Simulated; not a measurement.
# NaBr (singlet): correlated methods under varied settings at distance Br1–Na2 = 2.790 Å

Aim: run NaBr (singlet) at one geometry under a spread of methods and options, and see what each costs and gives.

Program: an electronic-structure code, Gaussian basis. Level of theory: the settings change from run to run. These are calculated values, not measurements.

54 further runs of the same task are left out: 33 for a known fault of the program, 19 that didn't finish, 2 set aside as unsound or not needed. Runs told in other sessions of the task aren't counted.

## (1) What is computed

The geometry derives from a PBE0/def2-TZVP stationary point (not a proven minimum). One bond is set to the value named and the two fragments are kept rigid. No spin-orbit coupling is included. The filled d shell of Br may be among the frozen orbitals whatever the setting's name suggests.

2 atoms, charge 0, spin multiplicity 1.

Atoms are counted from 1 here; the program's logs count them from 0.

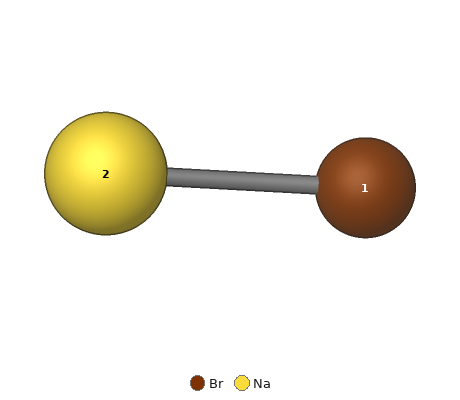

The structure; bromine brown, sodium yellow; atoms are numbered from 1 in the order of the file.

## (2) CCSDT(Q) on RHF/cc-pVDZ

The input, in.yaml:

```yaml
crystal:
  periodic: [false, false, false]
  atoms:
    - {symbol: Br, position_ang: [0.000000, 0.000000, 0.000000]}
    - {symbol: Na, position_ang: [0.000000, 0.000000, 2.790000]}
basis:
  gaussian: {orbitals: cc-pVDZ}
magnetization: {spin_polarized: false}
correlation: {method: ccsdt_q, electrons: outside_noble_gas}
scf: {omitted_lower_state_checks: [cluster_reference]}
```

Started as:

```bash
> dft run in.yaml --threads 1 --pin off --events-out ev --progress --plain --max-ram 2393MiB
```

Log, cut to the lines that bear on the results:

```text
Functional definition: HF
  name "HF"
  cite "Fock, Z. Phys. 61, 126 (1930) doi:10.1007/BF01340294"
  parent pbe
[...]
827 factors; integrals over basis functions are off by at most 1.8e-7 eV
[...]
mean field -74404.60158433 eV, -2734.3186749738 hartree, gradient 3.4e-6 eV, S^2 0.000000; 0 other end points of the search recorded, 0 dependent functions left out
19 core orbitals not correlated: weight in the atoms' cores, before any rotation towards them, 1.000 or more for the frozen orbitals, at most 0.000 for the correlated occupied ones
reference -74404.60158433 eV, -2734.3186749738 hartree; 4, 4 occupied and 22, 22 virtual orbitals, 827 factors
second order -3.27950543 eV of doubles, -0.00000000 eV of singles
cycle   1  -3.50777717 eV  change   -2.3e-1 eV  update   4.1e-2
[...]
cycle  15  -3.61770633 eV  change    1.1e-7 eV  update   3.8e-7
perturbative correction -0.00764282 eV, -0.0002808683 hartree
Total energy: -74408.22693348 eV, -2734.4519040977 hartree
Checks for a lower state left out: cluster_reference
```

It took 1.5 s on 1 thread of INTEL XEON PLATINUM 8581C at 2.10GHz, shared host.

From the report: correlation -3.6253 eV; T1 0.011; largest double amplitude 0.03.

## (3) CCSD(T) on RHF/cc-pVDZ

Changes to in.yaml since step 2:

```diff
@@ -8,3 +8,4 @@
 magnetization: {spin_polarized: false}
-correlation: {method: ccsdt_q, electrons: outside_noble_gas}
-scf: {omitted_lower_state_checks: [cluster_reference]}
+correlation: {method: ccsd_t, electrons: outside_noble_gas}
+accuracy: high
+output: {forces: true}
```

Same command.

Log, cut to the lines that bear on the results:

```text
Functional definition: HF
  name "HF"
  cite "Fock, Z. Phys. 61, 126 (1930) doi:10.1007/BF01340294"
  parent pbe
[...]
828 factors; integrals over basis functions are off by at most 4.6e-9 eV
[...]
mean field -74404.60158439 eV, -2734.3186749761 hartree, gradient 2.2e-8 eV, S^2 0.000000; 0 other end points of the search recorded, 0 dependent functions left out
19 core orbitals not correlated: weight in the atoms' cores, before any rotation towards them, 1.000 or more for the frozen orbitals, at most 0.000 for the correlated occupied ones
reference -74404.60158439 eV, -2734.3186749761 hartree; 4, 4 occupied and 22, 22 virtual orbitals, 828 factors
second order -3.27950549 eV of doubles, -0.00000000 eV of singles
cycle   1  -3.50777734 eV  change   -2.3e-1 eV  update   3.5e-2
[...]
cycle  21  -3.56478169 eV  change   2.1e-10 eV  update  7.2e-10
perturbative correction -0.04789246 eV, -0.0017600155 hartree
[...]
Total energy: -74408.21425854 eV, -2734.4514383023 hartree
Atom 0 at     0.000000     0.000000     0.000000 Å, force    -0.000000     0.000000     0.883342 eV/Å
Atom 1 at     0.000000     0.000000     2.790000 Å, force     0.000000    -0.000000    -0.883342 eV/Å
Dipole moment:    -0.000000     0.000000     2.097047 e Å
```

Run time: 2 s. Hardware: 1 thread of INTEL XEON PLATINUM 8581C at 2.10GHz, shared host.

From the report: correlation -3.6127 eV; T1 0.010; largest double amplitude 0.03.

## (4) CCSDT/cc-pVDZ

The input, in.yaml:

```yaml
crystal:
  periodic: [false, false, false]
  atoms:
    - {symbol: Br, position_ang: [0.000000, 0.000000, 0.000000]}
    - {symbol: Na, position_ang: [0.000000, 0.000000, 2.790000]}
basis:
  gaussian: {orbitals: cc-pVDZ}
magnetization: {spin_polarized: true, initial_magnetization: 0}
hamiltonian: {xc: {name: PBE}}
correlation: {method: ccsdt, electrons: outside_noble_gas}
scf: {omitted_lower_state_checks: [cluster_reference]}
```

Same command.

Log, cut to the lines that bear on the results:

```text
Functional definition: PBE
  name "PBE"
  cite "Perdew, Burke & Ernzerhof, Phys. Rev. Lett. 77, 3865 (1996) doi:10.1103/PhysRevLett.77.3865"
  parent pbe
[...]
827 factors; integrals over basis functions are off by at most 1.8e-7 eV
[...]
mean field -74449.84815624 eV, -2735.9814558223 hartree, gradient 6.9e-7 eV, S^2 0.000000; 0 other end points of the search recorded, 0 dependent functions left out
19 core orbitals not correlated: weight in the atoms' cores, before any rotation towards them, 1.000 or more for the frozen orbitals, at most 0.000 for the correlated occupied ones
reference -74404.23670885 eV, -2734.3052660471 hartree; 4, 4 occupied and 22, 22 virtual orbitals, 827 factors
second order -3.37012839 eV of doubles, -0.11213545 eV of singles
cycle   1  -3.64050610 eV  change   -1.6e-1 eV  update   5.0e-2
[...]
cycle  14  -3.76932523 eV  change    5.7e-7 eV  update   6.6e-7
Total energy: -74408.00603408 eV, -2734.4437861943 hartree
Checks for a lower state left out: cluster_reference
```

Wall time 2.9 s (1 thread of INTEL XEON PLATINUM 8581C at 2.10GHz, shared host).

From the report: ⟨S²⟩ of the determinant 0.000 (pure singlet: 0.00); correlation -3.7693 eV; T1 0.026; largest double amplitude 0.03. The orbitals are Kohn-Sham ones, so correlation energy and T1 don't compare with those on Hartree-Fock orbitals.

## (5) CCSDT(Q)/B on RHF/cc-pVDZ

The input, in.yaml:

```yaml
crystal:
  periodic: [false, false, false]
  atoms:
    - {symbol: Br, position_ang: [0.000000, 0.000000, 0.000000]}
    - {symbol: Na, position_ang: [0.000000, 0.000000, 2.790000]}
basis:
  gaussian: {orbitals: cc-pVDZ}
magnetization: {spin_polarized: false}
correlation: {method: ccsdt_q_b, electrons: outside_noble_gas}
scf: {omitted_lower_state_checks: [cluster_reference]}
output: {forces: true}
```

Same command.

Log, cut to the lines that bear on the results:

```text
Functional definition: HF
  name "HF"
  cite "Fock, Z. Phys. 61, 126 (1930) doi:10.1007/BF01340294"
  parent pbe
[...]
827 factors; integrals over basis functions are off by at most 1.8e-7 eV
[...]
mean field -74404.60158433 eV, -2734.3186749738 hartree, gradient 3.4e-6 eV, S^2 0.000000; 0 other end points of the search recorded, 0 dependent functions left out
19 core orbitals not correlated: weight in the atoms' cores, before any rotation towards them, 1.000 or more for the frozen orbitals, at most 0.000 for the correlated occupied ones
reference -74404.60158433 eV, -2734.3186749738 hartree; 4, 4 occupied and 22, 22 virtual orbitals, 827 factors
second order -3.27950543 eV of doubles, -0.00000000 eV of singles
cycle   1  -3.50777717 eV  change   -2.3e-1 eV  update   4.1e-2
[...]
cycle  15  -3.61770634 eV  change    1.0e-7 eV  update   3.8e-7
perturbative correction -0.00735153 eV, -0.0002701639 hartree
[...]
Total energy: -74408.22664220 eV, -2734.4518933933 hartree
Atom 0 at     0.000000     0.000000     0.000000 Å, force    -0.000000     0.000000     0.881746 eV/Å
Atom 1 at     0.000000     0.000000     2.790000 Å, force     0.000000    -0.000000    -0.881746 eV/Å
Dipole moment:    -0.000000     0.000000     2.093624 e Å
Checks for a lower state left out: cluster_reference
```

Wall time 7 s (1 thread of INTEL XEON PLATINUM 8581C at 2.10GHz, shared host); peak memory 0.26 GiB.

From the report: correlation -3.6251 eV; T1 0.011; largest double amplitude 0.03.

## (6) BCCD(T) on UHF/def2-SVP

The input, in.yaml:

```yaml
crystal:
  periodic: [false, false, false]
  atoms:
    - {symbol: Br, position_ang: [0.000000, 0.000000, 0.000000]}
    - {symbol: Na, position_ang: [0.000000, 0.000000, 2.790000]}
basis:
  gaussian: {orbitals: def2-SVP, fitting: {mean_field: def2-universal-jkfit}}
magnetization: {spin_polarized: true, initial_magnetization: 0}
correlation: {method: bccd_t, electrons: outside_noble_gas, diis_vectors: 2}
```

Launched as before.

Log, cut to the lines that bear on the results:

```text
Functional definition: HF
  name "HF"
  cite "Fock, Z. Phys. 61, 126 (1930) doi:10.1007/BF01340294"
  parent pbe
[...]
378 factors; integrals over basis functions are off by at most 2.4e-1 eV
[...]
mean field -74395.18034052 eV, -2733.9724506498 hartree, gradient 2.7e-6 eV, S^2 0.000000; 1 other end points of the search recorded, 0 dependent functions left out
determinant -74395.18034052 eV, -2733.9724506498 hartree, with singles and doubles -74398.88007626 eV, -2734.1084134306 hartree
determinant -74392.22335778 eV, -2733.8637835385 hartree, with singles and doubles -74395.36357671 eV, -2733.9791844556 hartree
19 core orbitals not correlated: weight in the atoms' cores, before any rotation towards them, 1.000 or more for the frozen orbitals, at most 0.000 for the correlated occupied ones
reference -74395.18034052 eV, -2733.9724506498 hartree; 4, 4 occupied and 24, 24 virtual orbitals, 378 factors
second order -3.40904981 eV of doubles, -0.00000000 eV of singles
cycle   1  -3.69714491 eV  change   -9.7e-2 eV  update   1.3e-2
[...]
cycle  10  -3.70176379 eV  change   -4.7e-7 eV  update   6.2e-6
perturbative correction -0.06327395 eV, -0.0023252746 hartree
Total energy: -74398.94537826 eV, -2734.1108132346 hartree
```

Wall time 1.3 s (1 thread of INTEL XEON PLATINUM 8581C at 2.10GHz, shared host).

From the report: ⟨S²⟩ of the determinant 0.000 (pure singlet: 0.00); correlation -3.7650 eV; largest double amplitude 0.04.

## (7) CCSD(T) on UHF/def2-SVP

The input, in.yaml:

```yaml
crystal:
  periodic: [false, false, false]
  atoms:
    - {symbol: Br, position_ang: [0.000000, 0.000000, 0.000000]}
    - {symbol: Na, position_ang: [0.000000, 0.000000, 2.790000]}
basis:
  gaussian: {orbitals: def2-SVP}
magnetization: {spin_polarized: true, initial_magnetization: 0}
correlation: {method: ccsd_t, electrons: outside_noble_gas}
accuracy: high
scf: {lower_state_search: light}
```

Same command.

Log, cut to the lines that bear on the results:

```text
Functional definition: HF
  name "HF"
  cite "Fock, Z. Phys. 61, 126 (1930) doi:10.1007/BF01340294"
  parent pbe
[...]
741 factors; integrals over basis functions are off by at most 4.7e-9 eV
[...]
mean field -74395.18193432 eV, -2733.9725092206 hartree, gradient 2.9e-8 eV, S^2 0.000000; 1 other end points of the search recorded, 0 dependent functions left out
determinant -74395.18193432 eV, -2733.9725092206 hartree, with singles and doubles -74398.88172044 eV, -2734.1084738529 hartree
determinant -74392.22488987 eV, -2733.8638398415 hartree, with singles and doubles -74395.36508292 eV, -2733.9792398076 hartree
19 core orbitals not correlated: weight in the atoms' cores, before any rotation towards them, 1.000 or more for the frozen orbitals, at most 0.000 for the correlated occupied ones
reference -74395.18193432 eV, -2733.9725092206 hartree; 4, 4 occupied and 24, 24 virtual orbitals, 741 factors
second order -3.40917021 eV of doubles, -0.00000000 eV of singles
cycle   1  -3.69723451 eV  change   -9.7e-2 eV  update   1.3e-2
[...]
cycle  20  -3.70303808 eV  change   3.7e-10 eV  update  6.0e-10
perturbative correction -0.06182259 eV, -0.0022719383 hartree
Total energy: -74398.94679499 eV, -2734.1108652983 hartree
```

Wall time 1.8 s (1 thread of INTEL XEON PLATINUM 8581C at 2.10GHz, shared host).

From the report: ⟨S²⟩ of the determinant 0.000 (pure singlet: 0.00); correlation -3.7649 eV; T1 0.009; largest double amplitude 0.04.

## (8) CCSD on RHF/cc-pVTZ-DK

The input, in.yaml:

```yaml
crystal:
  periodic: [false, false, false]
  atoms:
    - {symbol: Br, position_ang: [0.000000, 0.000000, 0.000000]}
    - {symbol: Na, position_ang: [0.000000, 0.000000, 2.790000]}
basis:
  gaussian: {orbitals: cc-pVTZ-DK}
magnetization: {spin_polarized: false}
correlation: {method: ccsd, electrons: valence}
output: {forces: true}
```

Launched as before.

Log, cut to the lines that bear on the results:

```text
Functional definition: HF
  name "HF"
  cite "Fock, Z. Phys. 61, 126 (1930) doi:10.1007/BF01340294"
  parent pbe
[...]
482 factors; integrals over basis functions are off by at most 8.9e-4 eV
[...]
mean field -75282.90552478 eV, -2766.5957494497 hartree, gradient 1.9e-6 eV, S^2 0.000000; 0 other end points of the search recorded, 0 dependent functions left out
10 core orbitals not correlated: weight in the atoms' cores, before any rotation towards them, 1.000 or more for the frozen orbitals, at most 0.000 for the correlated occupied ones
reference -75282.90552478 eV, -2766.5957494497 hartree; 13, 13 occupied and 54, 54 virtual orbitals, 482 factors
second order -6.74570726 eV of doubles, -0.00000000 eV of singles
cycle   1  -6.86507739 eV  change   -1.2e-1 eV  update   4.3e-2
[...]
cycle  11  -7.01460549 eV  change    4.5e-6 eV  update   2.4e-6
[...]
Total energy: -75289.92013027 eV, -2766.8535314467 hartree
Relativity: scalar
Atom 0 at     0.000000     0.000000     0.000000 Å, force     0.000000     0.000000     0.977119 eV/Å
Atom 1 at     0.000000     0.000000     2.790000 Å, force     0.000000     0.000000    -0.977119 eV/Å
Dipole moment:    -0.000000    -0.000000     2.165045 e Å
```

Wall time 4.5 s (1 thread of INTEL XEON PLATINUM 8581C at 2.10GHz, shared host).

From the report: correlation -7.0146 eV; T1 0.005; largest double amplitude 0.03.

## (9) NEVPT2(2,4)/def2-SVPD

The input, in.yaml:

```yaml
crystal:
  periodic: [false, false, false]
  atoms:
    - {symbol: Br, position_ang: [0.000000, 0.000000, 0.000000]}
    - {symbol: Na, position_ang: [0.000000, 0.000000, 2.790000]}
basis:
  gaussian: {orbitals: def2-SVPD, fitting: {mean_field: def2-universal-jkfit}}
correlation: {method: sc_nevpt2, electrons: outside_noble_gas, active_space: {window: {electrons: 2, orbitals: 4}}}
scf: {lower_state_search: full}
```

Same command.

Log:

```text
Functional definition: HF
  name "HF"
  cite "Fock, Z. Phys. 61, 126 (1930) doi:10.1007/BF01340294"
  parent pbe
  exchange = exact_x
  correlation = 0
378 factors; integrals over basis functions are off by at most 2.4e-1 eV
mean field evaluation 1: about -74394.7173 eV, gradient 1.4e1 eV
mean field evaluation 2: about -74395.3341 eV, gradient 8.5e0 eV
mean field evaluation 4: about -74395.4203 eV, gradient 1.6e-1 eV
mean field -74395.42051805 eV, -2733.9812770110 hartree, gradient 9.0e-7 eV, S^2 0.000000; 0 other end points of the search recorded, 0 dependent functions left out
reference -74395.42051805 eV, -2733.9812770110 hartree; 23, 23 occupied and 36, 36 virtual orbitals, 378 factors
state -74395.78381200 eV, -2733.9946278174 hartree
state -74395.78381200 eV, -2733.9946278174 hartree; corrected -74399.19421394 eV, -2734.1199577772 hartree
Total energy: -74399.19421394 eV, -2734.1199577772 hartree
```

It took 6 s on 1 thread of INTEL XEON PLATINUM 8581C at 2.10GHz, shared host.

From the report: 16 determinants; active occupations 1.98, 0.01, 0.00, 0.00.

## (10) CCSDT on UHF/pcseg-2

The input, in.yaml:

```yaml
crystal:
  periodic: [false, false, false]
  atoms:
    - {symbol: Br, position_ang: [0.000000, 0.000000, 0.000000]}
    - {symbol: Na, position_ang: [0.000000, 0.000000, 2.790000]}
basis:
  gaussian: {orbitals: pcseg-2}
magnetization: {spin_polarized: true, initial_magnetization: 0}
hamiltonian: {pseudopotentials: {relativity: scalar}}
correlation: {method: ccsdt, electrons: outside_noble_gas, diis_vectors: 12}
scf: {lower_state_search: full}
```

Launched as before.

Log, cut to the lines that bear on the results:

```text
Functional definition: HF
  name "HF"
  cite "Fock, Z. Phys. 61, 126 (1930) doi:10.1007/BF01340294"
  parent pbe
[...]
738 factors; integrals over basis functions are off by at most 1.9e-7 eV
[...]
mean field -75087.13953213 eV, -2759.4014819146 hartree, gradient 2.2e-6 eV, S^2 0.000000; 1 other end points of the search recorded, 0 dependent functions left out
determinant -75087.13953213 eV, -2759.4014819146 hartree, with singles and doubles -75092.13882649 eV, -2759.5852025936 hartree
determinant -75084.17014414 eV, -2759.2923589189 hartree, with singles and doubles -75088.38231658 eV, -2759.4471534007 hartree
19 core orbitals not correlated: weight in the atoms' cores, before any rotation towards them, 1.000 or more for the frozen orbitals, at most 0.000 for the correlated occupied ones
reference -75087.13953213 eV, -2759.4014819146 hartree; 4, 4 occupied and 39, 39 virtual orbitals, 738 factors
second order -4.59319873 eV of doubles, -0.00000000 eV of singles
cycle   1  -4.90157951 eV  change   -3.1e-1 eV  update   5.1e-2
[...]
cycle  15  -5.18138925 eV  change    2.1e-8 eV  update   2.7e-7
Total energy: -75092.32092138 eV, -2759.5918944575 hartree
Relativity: scalar
```

It took 7 s on 1 thread of INTEL XEON PLATINUM 8581C at 2.10GHz, shared host; peak memory 0.25 GiB.

From the report: ⟨S²⟩ of the determinant 0.000 (pure singlet: 0.00); correlation -5.1814 eV; T1 0.007; largest double amplitude 0.03.

## (11) The runs in one table

Where basis and cores are those of an earlier RCCSDTQ/cc-pVDZ run (-74408.2271 eV), and the records show the same count of frozen orbitals and kind of state, the miss against it is given; a blank cell means that this couldn't be shown.

| level | correlated | functions | energy (eV) | from RCCSDTQ (meV) | time |
| --- | --- | --- | --- | --- | --- |
| CCSDT(Q) on RHF/cc-pVDZ | outside noble gas | 45 | -74408.2269 | 0.1 | 1.5 s |
| CCSD(T) on RHF/cc-pVDZ | outside noble gas | 45 | -74408.2143 | 12.8 | 2 s |
| CCSDT/cc-pVDZ (on PBE orbitals) | outside noble gas | 45 | -74408.0060 | 221.0 | 2.9 s |
| CCSDT(Q)/B on RHF/cc-pVDZ | outside noble gas | 45 | -74408.2266 | 0.4 | 7 s |
| BCCD(T) on UHF/def2-SVP | outside noble gas | 47 | -74398.9454 |  | 1.3 s |
| CCSD(T) on UHF/def2-SVP | outside noble gas | 47 | -74398.9468 |  | 1.8 s |
| CCSD on RHF/cc-pVTZ-DK | valence | 77 | -75289.9201 |  | 4.5 s |
| NEVPT2(2,4)/def2-SVPD | outside noble gas | 59 | -74399.1942 |  | 6 s |
| CCSDT on UHF/pcseg-2 (relativity set) | outside noble gas | 62 | -75092.3209 |  | 7 s |

## (12) Summary of results

```
quantity                           value
    runs                               9
quickest  BCCD(T) on UHF/def2-SVP, 1.3 s
 slowest  CCSDT(Q)/B on RHF/cc-pVDZ, 7 s
```

Total energies in different bases, with other cores or another treatment of relativity can't be set against each other. «valence» and «outside noble gas» are the program's key words; the logs give how many orbitals each freezes, and for Ga to Kr the 3d shell needn't follow the word's plain sense. CCSDT(Q)/B on RHF/cc-pVDZ took 5 times as long as BCCD(T) on UHF/def2-SVP; the jobs differ in more than the method. Among the correlated runs with a miss given, it spans +0 to +221 meV. Cores frozen from Kohn-Sham orbitals shift the total energy.

Hardware for the timed runs behind this: one thread of Intel Xeon Platinum 8581C. The machines were shared with other jobs. The program was a development build.
